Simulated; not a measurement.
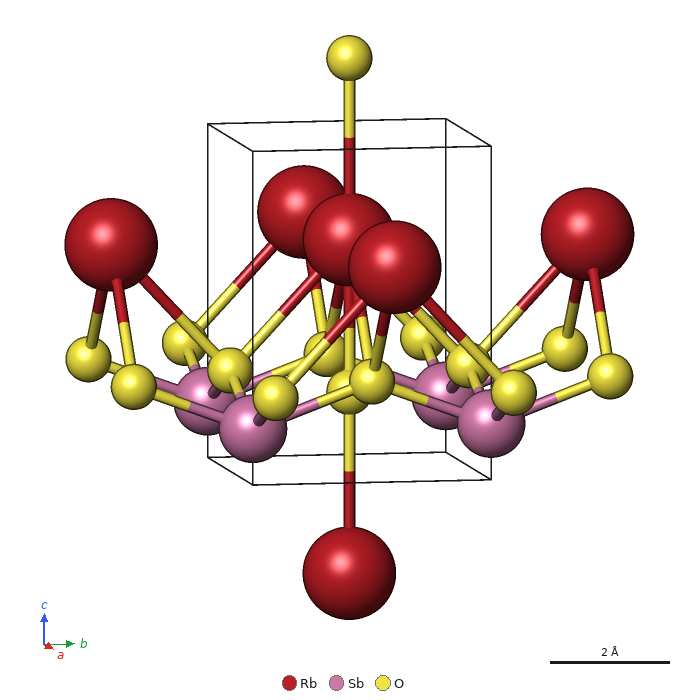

A ball-and-stick picture of a crystal structure, seen slightly off an axis. One conventional unit cell is outlined, and atoms on its boundary appear in each equivalent place. Periodic images bonded to atoms of the box are shown as well. Cell: a = 4.10 Å, b = 4.10 Å, c = 5.68 Å, α = 90.00°, β = 90.00°, γ = 90.00°.

The cell started as a structure type filled with these elements by a generator (whether the compound takes this form wasn't checked). Earlier steps of the study may have refined or changed the cell and positions. It was run through an electronic-structure code as a DFT input.

Q: In words:

A: The formula is RbSbO$_{3}$. Space group P4mm (No. 99), lattice primitive tetragonal. Atoms per cell: 5 (1 Rb, 1 Sb, 3 O). The coordination shell of Rb holds six O at about 2.6 to 3.1 Å. Sb bonds to four O at about 2.2 Å. O takes two kinds of site: 2c with two Rb and two Sb (about 3.0 Å to Rb, 2.2 Å to Sb); 1b with two Rb in a nearly linear arrangement at about 2.6 to 3.1 Å. With all bonds counted the structure is a three-dimensional framework. Leaving out the bonds to Rb, what remains is SbO2 layers parallel to (001).

Theory: DFT PBE, scalar-relativistic, plane waves, PAW. Numerical settings: wavefunction cutoff 420 eV, k-grid 10×10×8, Gaussian smearing of 0.1 eV, no spin polarisation.

Q: Does it come out as a metal, or with a gap?

A: A metal: bands cross the Fermi level.

Q: Predict the Bader charges.

A: Rb +0.80 e; Sb +1.56 e; O -0.91 to -0.53 e.

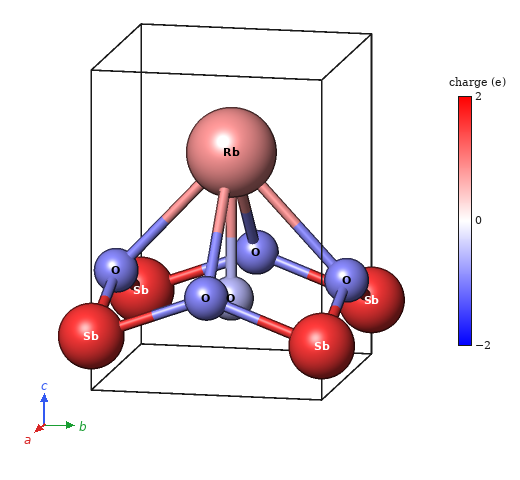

The atoms coloured by those charges. The run's cell of 5 atoms is drawn.

Q: Is the structure in equilibrium?

A: Yes. All forces vanish to within 0.01 eV/Å. The pressure is 0.0 GPa, close to zero.

The PBE single point behind this (5 atoms in its input) took 1.9 min (wall time) on one thread of AMD EPYC 7R32 (Zen 2), with a peak memory of 0.63 GiB. The command was `dft run input.yaml --threads 1 --pin off --max-ram 2560MiB --backend cpu --events-out ev --progress --plain --runs-dir out`. The host was shared, and the program was a development build.
